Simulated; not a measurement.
# How the magnetic order of EuRhSi₃ melts

EuRhSi₃ in the tetragonal space group I4mm; a = 4.211 Å and c = 9.885 Å. Classical Heisenberg spins (576 of them), simulated by Monte Carlo with exchange couplings computed with PBEsol with a Hubbard term (U − J = 6.0 eV on Eu, a chosen value on which the result depends).

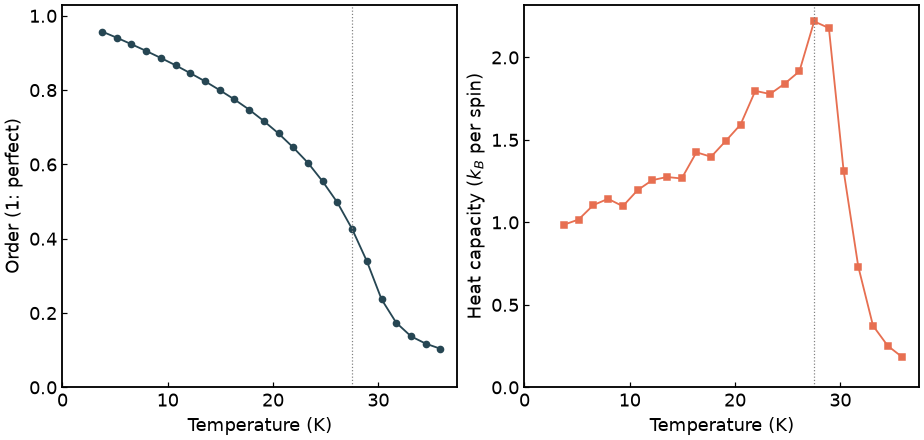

The heat capacity peaks near 28 K, where the antiferromagnetic order breaks down. Mean-field theory with the same couplings puts the transition at 32 K, about 20 % higher, because it leaves out the fluctuations of neighbouring spins. Couplings and temperature belong to the order that was computed; the real material may order differently. Above the peak a little order remains because the simulated piece of crystal is finite, and the scatter of the points is statistical. Towards low temperature the heat capacity tends to one k_B per spin, not to zero: the spins are classical vectors.

Whether EuRhSi₃ takes this structure at room conditions isn't tested here.

Cost of the run (SCF, exchange couplings and bands, from a saved state, PBEsol+U, spin-polarised, EuSi3Rh, 10 atoms, k-mesh 6×12×12, cutoff 420 eV): 90 min of wall time on 4 threads of Arm Neoverse V1, shared host. The earlier runs whose files it reads are not counted.
